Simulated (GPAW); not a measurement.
Consider As on a B site (antisite) in BAs.

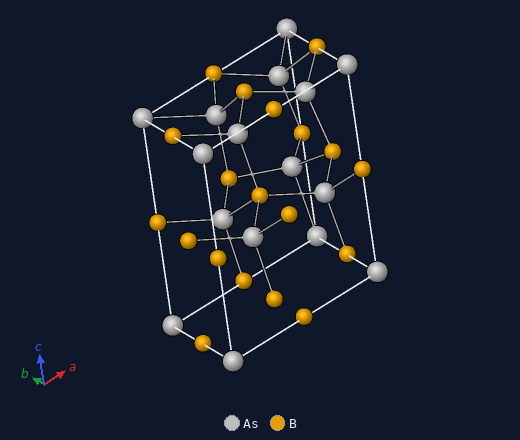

The structure (arsenic light grey, boron orange). Bonds to atoms that aren't drawn are left out. Some periodic images of atoms are drawn too.

```xyz
16
Lattice="0.0000 4.7770 4.7770 4.7770 0.0000 4.7770 4.7770 4.7770 0.0000" Properties=species:S:1:pos:R:3 pbc="T T T"
As    3.5878    3.5876    3.5883
As    5.9703    5.9612    3.5871
As    5.9669    3.5877    5.9663
As    3.5871    5.9613    5.9702
As    8.2041    6.1275    6.1276
As    6.1170    8.2121    6.1179
As    6.1287    6.1283    8.2042
As    8.2275    8.2135    8.2259
As    4.7841    0.0206    4.7834
B     2.3920    2.3883    0.0368
B     2.3949    0.0224    2.3947
B     0.0374    2.3870    2.3903
B     4.7428    2.3889    2.3877
B     2.3889    4.7425    2.3890
B     2.3868    2.3894    4.7431
B     4.7773    4.7772    4.7772
```

Absorber: atom 9, with 4 As at 2.33 Å (tetrahedral; the defect atom itself). Method: GPAW, PBE, excited-electron core hole (neutral cell), 16-atom cell with 6.8 Å between holes, 4×4×4 k points, dipole transitions, Gaussian full width 2.14 eV up to 4 eV, rising linearly to 3.5 eV at 25 eV.

Question: Where do the maxima of the As K edge fall?

Main maxima up to 22 eV above the zero (height): 2.2 eV (1.73), 9.8 eV (1.35) and 16.0 eV (0.74). A K edge sees empty p states on the absorber. 

The As K spectrum (energy from the lowest empty level; intensity scaled to a mean of 1 over the first 20 eV):

```tsv
E (eV)	intensity
-2.0	0.01
-0.5	0.29
1.0	1.25
2.5	1.69
4.0	1.00
5.5	1.03
7.0	1.17
8.5	1.25
10.0	1.34
11.5	0.99
13.0	0.67
14.5	0.68
16.0	0.74
17.5	0.68
19.0	0.63
20.5	0.63
22.0	0.67
```

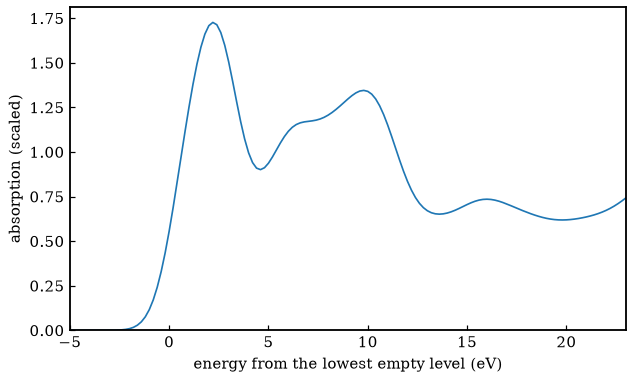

The As K edge.

The script folds with a Gaussian, whereas the core hole's own line is a Lorentzian, so the onset is too steep and the first peak too high. The cell shows no gap over 0.35 eV; the host's own band filling, the defect's levels or the functional may be the cause. In so small a cell the defects form an ordered array, and no site is far from one. Lifetime broadening is put in by hand, and intensities beyond about 20 eV depend on it and on the partial waves; weight that the partial waves miss at high energy is lost.

What the underlying runs cost (GPAW, PBE, B7As9, 16 atoms, cutoff 400 eV), all on 4 MPI ranks of Arm Neoverse V1, shared host:

| run | k-mesh | spectrum's k-mesh | empty bands | core hole | wall time |
| --- | --- | --- | --- | --- | --- |
| SCF | 4×4×4 | – | – | – | 41 s |
| core-level spectrum | 3×3×3 | 4×4×4 | 104 | XCH | 1.7 min |

[Banner, clock and machine lines of the logs are left out without a mark of their own.]

[Logs are printed without paths, hosts, clocks, repeated set-up lines and the standing remarks that a program may print on its own settings, such as how far it seeks lower states.]

[Hosts, paths, dates, database ids (printed as entryN), source tags and the programs' standing remarks are cut or masked in the printed files.]

[Lists of maxima count a maximum above −3 eV only where it reaches 4 % of the highest in the window and stands out from its surroundings by 2 % of it (1.5 % where it reaches 55 %); shoulders and weaker maxima are passed over, and of the rest the first, up to two pre-edge ones and the few strongest are named.]
